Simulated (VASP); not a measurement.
# A VASP study of SrTiO3 (PBE): structure first, properties next, part 3 of 6

What structure does SrTiO3 take at this level, and what are its properties? The start is a cell from a database of measured crystal structures.

VASP 6.6.1; PBE; plane waves and PAW (Sr_sv, Ti_sv, O).

So far, gap on the k-mesh (eV): step 2 (relaxing cell and atoms (PBE)) 1.88; step 3 (second relaxation) 1.88. The relaxed cell has a = 5.565, c = 7.900 Å (conventional setting).

## (4) Single point with fields (PBE)

The relaxed cell gets a fresh self-consistent run, on a basis set for its own volume, to fix the density and to check the remaining stress.

Input file INCAR:

```
SYSTEM = SrTiO3
PREC = Accurate
ENCUT = 520
EDIFF = 1E-06
NELM = 100
ISMEAR = 0
SIGMA = 0.05
LREAL = .FALSE.
ALGO = Normal
GGA = PE
NBANDS = 50
LASPH = .TRUE.
LORBIT = 11
LWAVE = .FALSE.
LCHARG = .TRUE.
ISIF = 2
LELF = .TRUE.
LVHAR = .TRUE.
```

Input file POSCAR:

```
SrTiO3
1.0
   -2.7823153372      2.7823153372      3.9501085157
    2.7823153372     -2.7823153372      3.9501085157
    2.7823153372      2.7823153372     -3.9501085157
Sr Ti O
2 2 6
Direct
    0.7500000000      0.2500000000      0.5000000000
    0.2500000000      0.7500000000      0.5000000000
    0.0000000000      0.0000000000      0.0000000000
    0.5000000000      0.5000000000      0.0000000000
    0.2500000000      0.2500000000      0.0000000000
    0.7500000000      0.7500000000      0.0000000000
    0.7298711108      0.2298711108      0.9597422216
    0.2298711108      0.2701288892      0.5000000000
    0.2701288892      0.7701288892      0.0402577784
    0.7701288892      0.7298711108      0.5000000000
```

Input file KPOINTS:

```
Automatic mesh
0
Gamma
6 6 6
0 0 0
```

PAW data sets: Sr_sv, Ti_sv and O (PBE family, release 64).

Command:

```
$ mpirun -np 8 vasp_std
```

Output:

```text
[banner, memory and clock lines left out]
running    8 mpi-ranks, on    1 nodes
 distrk:  each k-point on    8 cores,    1 groups
 distr:  one band on    1 cores,    8 groups

 POSCAR found type information on POSCAR SrTiO
 POSCAR found :  3 types and      10 ions
 [... a notice as in an earlier step ...]

 LDA part: xc-table for (Slater+PW92), standard interpolation
|                                                                             |
|           W    W    AA    RRRRR   N    N  II  N    N   GGGG   !!!           |
|           W    W   A  A   R    R  NN   N  II  NN   N  G    G  !!!           |
|           W    W  A    A  R    R  N N  N  II  N N  N  G       !!!           |
|           W WW W  AAAAAA  RRRRR   N  N N  II  N  N N  G  GGG   !            |
|           WW  WW  A    A  R   R   N   NN  II  N   NN  G    G                |
|           W    W  A    A  R    R  N    N  II  N    N   GGGG   !!!           |
|                                                                             |
|     The number of bands has been changed from the values supplied in        |
|     The orbitals not found in the WAVECAR file will be initialized with     |
|     random numbers, which is usually adequate. For correlated               |
|     calculations, however, you should redo the groundstate calculation.     |
|     I found NBANDS = 50. Now, NBANDS = 56.                                  |
|                                                                             |

 POSCAR, INCAR and KPOINTS ok, starting setup
 FFT: planning ... GRIDC
 FFT: planning ... GRID_SOFT
 FFT: planning ... GRID
 WAVECAR not read
 entering main loop
       N       E                     dE             d eps       ncg     rms          rms(c)
DAV:   1     0.949233273610E+03    0.94923E+03   -0.39392E+04  3360   0.156E+03
DAV:   2     0.398204253688E+02   -0.90941E+03   -0.84098E+03  3512   0.457E+02
DAV:   3    -0.934425156776E+02   -0.13326E+03   -0.13019E+03  4296   0.169E+02
DAV:   4    -0.100834073195E+03   -0.73916E+01   -0.73622E+01  5144   0.381E+01
DAV:   5    -0.101133977835E+03   -0.29990E+00   -0.29967E+00  4616   0.631E+00    0.366E+01
DAV:   6    -0.801234616262E+02    0.21011E+02   -0.94765E+01  5088   0.640E+01    0.206E+01
DAV:   7    -0.804300950201E+02   -0.30663E+00   -0.15962E+01  4424   0.233E+01    0.155E+01
DAV:   8    -0.802625729876E+02    0.16752E+00   -0.20960E+00  4328   0.118E+01    0.448E+00
DAV:   9    -0.802375175545E+02    0.25055E-01   -0.53372E-01  4416   0.445E+00    0.166E+00
DAV:  10    -0.802287162974E+02    0.88013E-02   -0.23207E-01  4128   0.231E+00    0.107E+00
DAV:  11    -0.802152102299E+02    0.13506E-01   -0.39553E-02  5072   0.159E+00    0.167E-01
DAV:  12    -0.802151163318E+02    0.93898E-04   -0.48376E-03  4304   0.506E-01    0.135E-01
DAV:  13    -0.802153420535E+02   -0.22572E-03   -0.52415E-04  5280   0.179E-01    0.143E-01
DAV:  14    -0.802151633220E+02    0.17873E-03   -0.96032E-04  4920   0.174E-01    0.397E-02
DAV:  15    -0.802151654042E+02   -0.20822E-05   -0.91248E-05  4536   0.521E-02    0.275E-02
DAV:  16    -0.802151655492E+02   -0.14494E-06   -0.35142E-06  4088   0.728E-03
   1 F= -.80215166E+02 E0= -.80215166E+02  d E =-.865070E-28
```

Elapsed: 22 s, on 8 MPI ranks of Intel Xeon 6975P-C (Granite Rapids), shared host; peak memory 1.4 GiB; 2.7 min of CPU time.

From OUTCAR (step 4):

```text
  LATTYP: Found a body centered tetragonal cell.
 ALAT       =     5.5646306744
 C/A-ratio  =     1.4197199228

 Found     30 irreducible k-points:

   k-points           NKPTS =     30   k-points in BZ     NKDIM =     30   number of bands    NBANDS=     56

   ENCUT  =  520.0 eV  38.22 Ry    6.18 a.u.  10.37 10.37 10.37*2*pi/ulx,y,z

   NELECT =      80.0000    total number of electrons

 E-fermi :   4.2418

 k-point     1 :       0.0000    0.0000    0.0000
  band No.  band energies     occupation
    ...
     36       3.5463      2.00000
     37       3.5463      2.00000
     38       3.7724      2.00000
     39       3.8646      2.00000
     40       3.8646      2.00000
     41       5.7455      0.00000
     42       5.7455      0.00000
     43       5.7561      0.00000
     44       7.8311      0.00000
     45       8.0193      0.00000
    ...

 k-point     2 :       0.1667    0.0000    0.0000
  band No.  band energies     occupation
    ...
     36       3.3176      2.00000
     37       3.3420      2.00000
     38       3.6670      2.00000
     39       3.6898      2.00000
     40       3.7737      2.00000
     41       5.9927      0.00000
     42       6.0417      0.00000
     43       6.0552      0.00000
     44       7.9291      0.00000
     45       8.0311      0.00000
    ...

  Total       -0.0080790     -0.0080790      0.0043526      0.0000000      0.0000000      0.0000000
  in kB       -0.1058244     -0.1058244      0.0570131      0.0000000      0.0000000      0.0000000
  external PRESSURE =      -0.0515452 kB  Pullay stress =       0.0000000 kB

 POSITION                                       TOTAL-FORCE (eV/Angst)
 -----------------------------------------------------------------------------------
      0.00000      2.78232      1.97505         0.000000     -0.000000     -0.000000
      2.78232      0.00000      1.97505        -0.000000     -0.000000     -0.000000
      0.00000      0.00000      0.00000         0.000000     -0.000000     -0.000000
      0.00000      0.00000      3.95011         0.000000     -0.000000     -0.000000
      0.00000      0.00000      1.97505        -0.000000     -0.000000     -0.000000
      0.00000      0.00000      5.92516        -0.000000     -0.000000     -0.000000
      1.27915      4.06146     -0.00000        -0.001026     -0.001026     -0.000000
      1.50317      1.27915      0.00000         0.001026     -0.001026     -0.000000
      1.50317     -1.27915      3.95011         0.001026      0.001026      0.000000
      1.27915      1.50317      3.95011        -0.001026      0.001026      0.000000
 -----------------------------------------------------------------------------------
    total drift:                               -0.000000     -0.000000      0.000000

  FREE ENERGIE OF THE ION-ELECTRON SYSTEM (eV)
  ---------------------------------------------------
  free  energy   TOTEN  =       -80.2151655492 eV

  energy  without entropy=      -80.2151655492  energy(sigma->0) =      -80.21516555

 total charge
# of ion       s       p       d       tot
------------------------------------------
    1        1.998   5.794   0.197   7.989
    2        1.998   5.794   0.197   7.989
    3        2.221   6.296   1.723  10.240
    4        2.221   6.296   1.723  10.240
    5        1.563   3.478   0.000   5.041
    6        1.563   3.478   0.000   5.041
    7        1.563   3.480   0.000   5.043
    8        1.563   3.480   0.000   5.043
    9        1.563   3.480   0.000   5.043
   10        1.563   3.480   0.000   5.043
--------------------------------------------------
tot         17.819  45.054   3.841  66.713

[... 4 parts as in an earlier step ...]

[... 7 further parts left out ...]
```

This step gave:

* SCF cycles: 16
* bands: 56
* free energy (TOTEN): -80.2152 eV
* Fermi energy: 4.242 eV
* pressure: -0.005155 GPa
* gap on the k-mesh: 1.881 eV
* least direct gap on the k-mesh: 1.881 eV

Valence electrons inside each PAW sphere by angular momentum. Sphere charges, by row:

| atom | s (e) | p (e) | d (e) | tot (e) |
| --- | --- | --- | --- | --- |
| Sr1 | 1.998 | 5.794 | 0.197 | 7.989 |
| Sr2 | 1.998 | 5.794 | 0.197 | 7.989 |
| Ti3 | 2.221 | 6.296 | 1.723 | 10.24 |
| Ti4 | 2.221 | 6.296 | 1.723 | 10.24 |
| O5 | 1.563 | 3.478 | 0 | 5.041 |
| O6 | 1.563 | 3.478 | 0 | 5.041 |
| O7 | 1.563 | 3.48 | 0 | 5.043 |
| O8 | 1.563 | 3.48 | 0 | 5.043 |
| O9 | 1.563 | 3.48 | 0 | 5.043 |
| O10 | 1.563 | 3.48 | 0 | 5.043 |

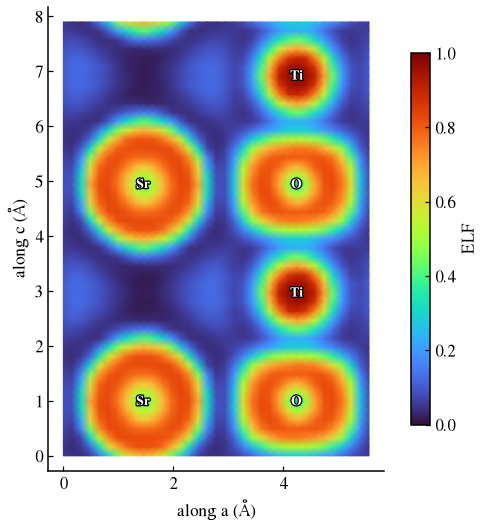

ELF in the ac plane of the conventional cell at fractional y = 0.000, with atoms of Sr and Ti and O within 0.2 Å of it. It is the smooth field of the valence electrons, not physical close to the nuclei. The map starts off the cell's origin, so that atoms lie inside it.

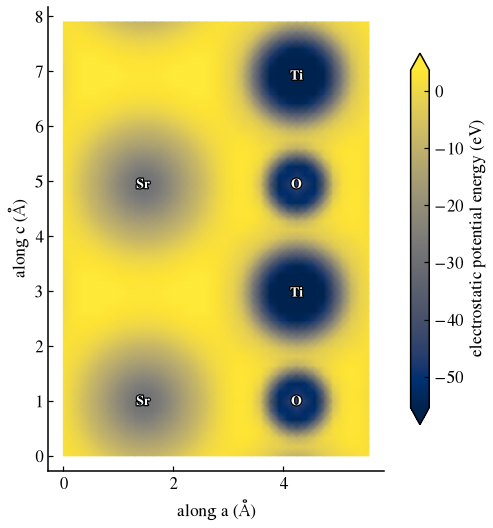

Electrostatic potential energy in the ac plane of the conventional cell at fractional y = 0.000, with atoms of Sr and Ti and O within 0.2 Å of it. With pseudopotentials it is smooth inside the atoms' cores, unlike the true potential. The map starts off the cell's origin, so that atoms lie inside it.

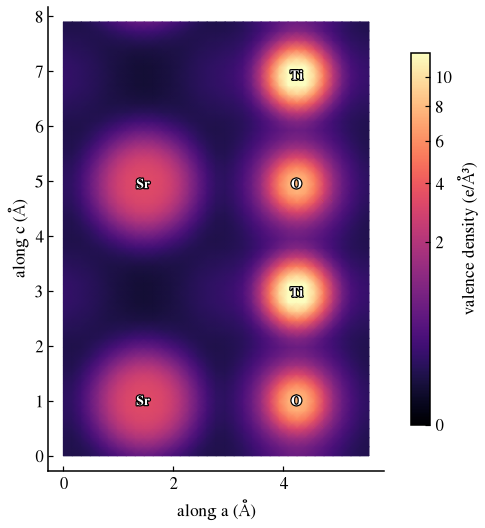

Valence density in the ac plane of the conventional cell at fractional y = 0.000, with atoms of Sr and Ti and O within 0.2 Å of it. It is the smooth field of the valence electrons, not physical close to the nuclei. The map starts off the cell's origin, so that atoms lie inside it. The colour scale is stretched toward low values.

In this run the pressure is -0.01 GPa, small enough to go on.

## (5) Band structure (PBE)

The mesh alone shows little of the dispersion and can miss band extrema, so KPOINTS_OPT adds a path through the symmetry points after the self-consistent cycle.

Input file INCAR:

```
SYSTEM = SrTiO3
PREC = Accurate
ENCUT = 520
EDIFF = 1E-06
NELM = 100
ISMEAR = 0
SIGMA = 0.05
LREAL = .FALSE.
ALGO = Normal
GGA = PE
NBANDS = 64
LASPH = .TRUE.
LORBIT = 11
LWAVE = .FALSE.
LCHARG = .FALSE.
KPAR = 8
```

POSCAR is that of step 4.

KPOINTS is that of step 4.

Input file KPOINTS_OPT:

```
Line mode
12
Line-mode
Reciprocal
  0.00000000   0.00000000   0.00000000 GAMMA
  0.00000000   0.00000000   0.50000000 X

  0.00000000   0.00000000   0.50000000 X
 -0.24806452   0.24806452   0.50000000 Y

 -0.24806452   0.24806452   0.50000000 Y
 -0.37403226   0.37403226   0.37403226 S

 -0.37403226   0.37403226   0.37403226 S
  0.00000000   0.00000000   0.00000000 GAMMA

  0.00000000   0.00000000   0.00000000 GAMMA
  0.50000000   0.50000000  -0.50000000 Z

  0.50000000   0.50000000  -0.50000000 Z
  0.37403226   0.62596774  -0.37403226 S1

  0.37403226   0.62596774  -0.37403226 S1
  0.00000000   0.50000000   0.00000000 N

  0.00000000   0.50000000   0.00000000 N
  0.25000000   0.25000000   0.25000000 P

  0.25000000   0.25000000   0.25000000 P
  0.50000000   0.50000000  -0.24806452 Y1

  0.50000000   0.50000000  -0.24806452 Y1
  0.50000000   0.50000000  -0.50000000 Z

  0.00000000   0.00000000   0.50000000 X
  0.25000000   0.25000000   0.25000000 P
```

Command:

```
$ mpirun -np 8 vasp_std
```

Output:

```text
[... set-up lines as in an earlier step ...]
 entering main loop
       N       E                     dE             d eps       ncg     rms          rms(c)
DAV:   1     0.898380708711E+03    0.89838E+03   -0.38108E+04  3840   0.137E+03
DAV:   2     0.252194550026E+02   -0.87316E+03   -0.79598E+03  3880   0.404E+02
DAV:   3    -0.939591514963E+02   -0.11918E+03   -0.11602E+03  4720   0.147E+02
DAV:   4    -0.100870828031E+03   -0.69117E+01   -0.68719E+01  5720   0.328E+01
DAV:   5    -0.101136389930E+03   -0.26556E+00   -0.26544E+00  5080   0.527E+00    0.366E+01
DAV:   6    -0.807661822973E+02    0.20370E+02   -0.55476E+01  5288   0.560E+01    0.217E+01
DAV:   7    -0.804624782789E+02    0.30370E+00   -0.10016E+01  4600   0.212E+01    0.152E+01
DAV:   8    -0.804085158543E+02    0.53962E-01   -0.15842E+00  4744   0.120E+01    0.446E+00
DAV:   9    -0.802343906284E+02    0.17413E+00   -0.47094E-01  5168   0.536E+00    0.150E+00
DAV:  10    -0.802237219895E+02    0.10669E-01   -0.76061E-02  4976   0.147E+00    0.896E-01
DAV:  11    -0.802152362952E+02    0.84857E-02   -0.15027E-02  5048   0.133E+00    0.154E-01
DAV:  12    -0.802151214608E+02    0.11483E-03   -0.28838E-03  4944   0.389E-01    0.873E-02
DAV:  13    -0.802151681670E+02   -0.46706E-04   -0.51488E-04  5328   0.126E-01    0.465E-02
DAV:  14    -0.802151612067E+02    0.69603E-05   -0.79611E-05  4960   0.646E-02    0.249E-02
DAV:  15    -0.802151602679E+02    0.93884E-06   -0.64543E-06  4736   0.135E-02
   1 F= -.80215160E+02 E0= -.80215160E+02  d E =-.199416E-35
 Start KPOINTS_OPT (optional k-point list driver)
k-point batch [1-30\132]
       N       E                     dE             ncg
DAV:   1     0.120537915787E+04   -0.50313E+05     3840
DAV:   2    -0.234573896090E+05   -0.24663E+05     3984
DAV:   3    -0.266417644399E+05   -0.31844E+04     4872
DAV:   4    -0.268834449182E+05   -0.24168E+03     5792
DAV:   5    -0.268928341234E+05   -0.93892E+01     4984
DAV:   6    -0.268930181610E+05   -0.18404E+00     5416
DAV:   7    -0.268930221724E+05   -0.40114E-02     5064
DAV:   8    -0.268930222386E+05   -0.66174E-04     5344
DAV:   9    -0.268930222396E+05   -0.10208E-05     3232
DAV:  10    -0.268930222397E+05   -0.14609E-06     2736
[...]
k-point batch [121-132\132]
       N       E                     dE             ncg
DAV:   1     0.387815954392E+05   -0.24922E+05     1536
DAV:   2     0.289005631431E+05   -0.98810E+04     1592
DAV:   3     0.276338689044E+05   -0.12667E+04     1936
DAV:   4     0.275375044964E+05   -0.96364E+02     2408
DAV:   5     0.275342533081E+05   -0.32512E+01     1952
DAV:   6     0.275341908683E+05   -0.62440E-01     2272
DAV:   7     0.275341898609E+05   -0.10074E-02     1952
DAV:   8     0.275341898369E+05   -0.24045E-04     2216
DAV:   9     0.275341898366E+05   -0.28657E-06     1280
```

Run time: 85 s. Hardware: 8 MPI ranks; peak memory 4.3 GiB.

From OUTCAR (step 5):

```text
   k-points           NKPTS =     30   k-points in BZ     NKDIM =     30   number of bands    NBANDS=     64

   NELECT =      80.0000    total number of electrons

 E-fermi :   4.2986

 k-point     1 :       0.0000    0.0000    0.0000
  band No.  band energies     occupation
    ...
     36       3.5488      2.00000
     37       3.5488      2.00000
     38       3.7748      2.00000
     39       3.8672      2.00000
     40       3.8672      2.00000
     41       5.7464      0.00000
     42       5.7464      0.00000
     43       5.7570      0.00000
     44       7.8324      0.00000
     45       8.0206      0.00000
    ...

  Total       -0.1038145     -0.1038145     -0.0904109      0.0000000     -0.0000000      0.0000000
  in kB       -1.3598369     -1.3598369     -1.1842670      0.0000000     -0.0000000      0.0000000
  external PRESSURE =      -1.3013136 kB  Pullay stress =       0.0000000 kB

 POSITION                                       TOTAL-FORCE (eV/Angst)
 -----------------------------------------------------------------------------------
      0.00000      2.78232      1.97505        -0.000000     -0.000000     -0.000000
      2.78232      0.00000      1.97505        -0.000000     -0.000000     -0.000000
      0.00000      0.00000      0.00000        -0.000000     -0.000000     -0.000000
      0.00000      0.00000      3.95011        -0.000000     -0.000000     -0.000000
      0.00000      0.00000      1.97505        -0.000000     -0.000000     -0.000000
      0.00000      0.00000      5.92516        -0.000000     -0.000000     -0.000000
      1.27915      4.06146     -0.00000        -0.001238     -0.001238     -0.000000
      1.50317      1.27915      0.00000         0.001238     -0.001238      0.000000
      1.50317     -1.27915      3.95011         0.001238      0.001238     -0.000000
      1.27915      1.50317      3.95011        -0.001238      0.001238      0.000000
 -----------------------------------------------------------------------------------
    total drift:                               -0.000000     -0.000000      0.000000

  FREE ENERGIE OF THE ION-ELECTRON SYSTEM (eV)
  ---------------------------------------------------
  free  energy   TOTEN  =       -80.2151602679 eV

  energy  without entropy=      -80.2151602679  energy(sigma->0) =      -80.21516027

[... 8 parts as in an earlier step ...]

[... 8 further parts left out ...]
```

Numbers from this step:

```
SCF cycles                        : 15
bands                             : 64
Fermi energy                      : 4.299 eV
pressure                          : -0.1301 GPa
least gap on mesh and path        : 1.877 eV
least direct gap on mesh and path : 1.879 eV
valence top at k                  : 0, 0, 0.09091
```

The electronic bands at the labelled points (eV, zero at the valence-band top; v1 is the highest filled band, c1 the lowest empty one):

| point | v4 | v3 | v2 | v1 | c1 | c2 | c3 | c4 |
| --- | --- | --- | --- | --- | --- | --- | --- | --- |
| Γ | -0.32 | -0.09 | 0.00 | 0.00 | 1.88 | 1.88 | 1.89 | 3.96 |
| X | -1.40 | -0.69 | -0.68 | -0.05 | 2.01 | 3.61 | 3.63 | 3.64 |
| Y | -1.27 | -1.25 | -0.57 | -0.56 | 2.89 | 2.94 | 3.62 | 3.67 |
| S | -1.35 | -1.13 | -0.90 | -0.26 | 2.55 | 3.39 | 3.45 | 3.70 |
| Γ | -0.32 | -0.09 | 0.00 | 0.00 | 1.88 | 1.88 | 1.89 | 3.96 |
| Z | -1.46 | -0.65 | -0.65 | -0.07 | 2.03 | 3.58 | 3.58 | 3.75 |
| S1 | -1.35 | -1.13 | -0.90 | -0.26 | 2.55 | 3.39 | 3.45 | 3.70 |
| N | -0.76 | -0.76 | -0.56 | -0.56 | 3.26 | 3.26 | 3.30 | 3.30 |
| P | -1.27 | -1.27 | -0.58 | -0.58 | 2.91 | 2.91 | 3.63 | 3.63 |
| Y1 | -1.27 | -1.25 | -0.57 | -0.56 | 2.89 | 2.94 | 3.62 | 3.67 |
| Z | -1.46 | -0.65 | -0.65 | -0.07 | 2.03 | 3.58 | 3.58 | 3.75 |
| jump to X | -1.40 | -0.69 | -0.68 | -0.05 | 2.01 | 3.61 | 3.63 | 3.64 |
| P | -1.27 | -1.27 | -0.58 | -0.58 | 2.91 | 2.91 | 3.63 | 3.63 |

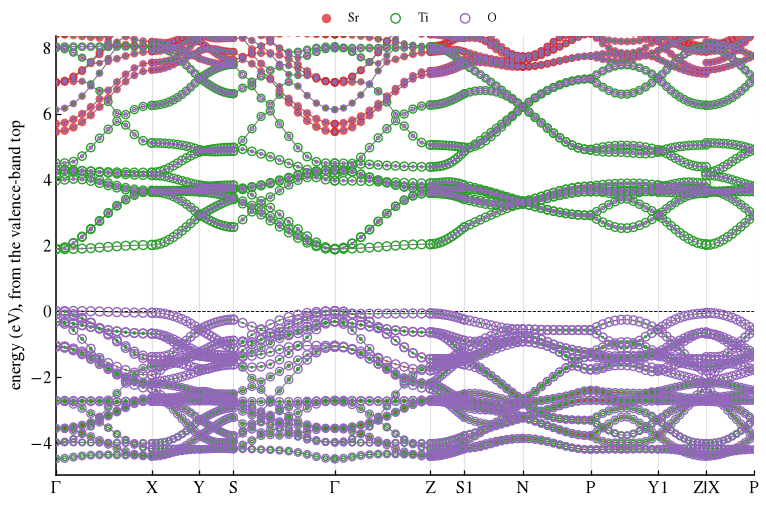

Electronic bands along the path; dots are coloured as in the legend, and their area grows with the weight.

The path finds the gap of the mesh within 0.02 eV, so the mesh comes close to both band edges.

(Continued in part 4 of 6.)

[Lines on the potential files, build, host, timing and source positions are cut from VASP's logs without a mark.]

[Logs are printed without paths, hosts, clocks, repeated set-up lines and the standing remarks that a program may print on its own settings, such as how far it seeks lower states.]

[Hosts, paths, dates, database ids (printed as entryN), source tags and the programs' standing remarks are cut or masked in the printed files.]

[A measured line is paired with the nearest computed mode of its activity, which favours agreement.]

[In band tables of VASP the shares of atoms and orbitals are scaled to a sum of 1 inside the atoms' spheres.]
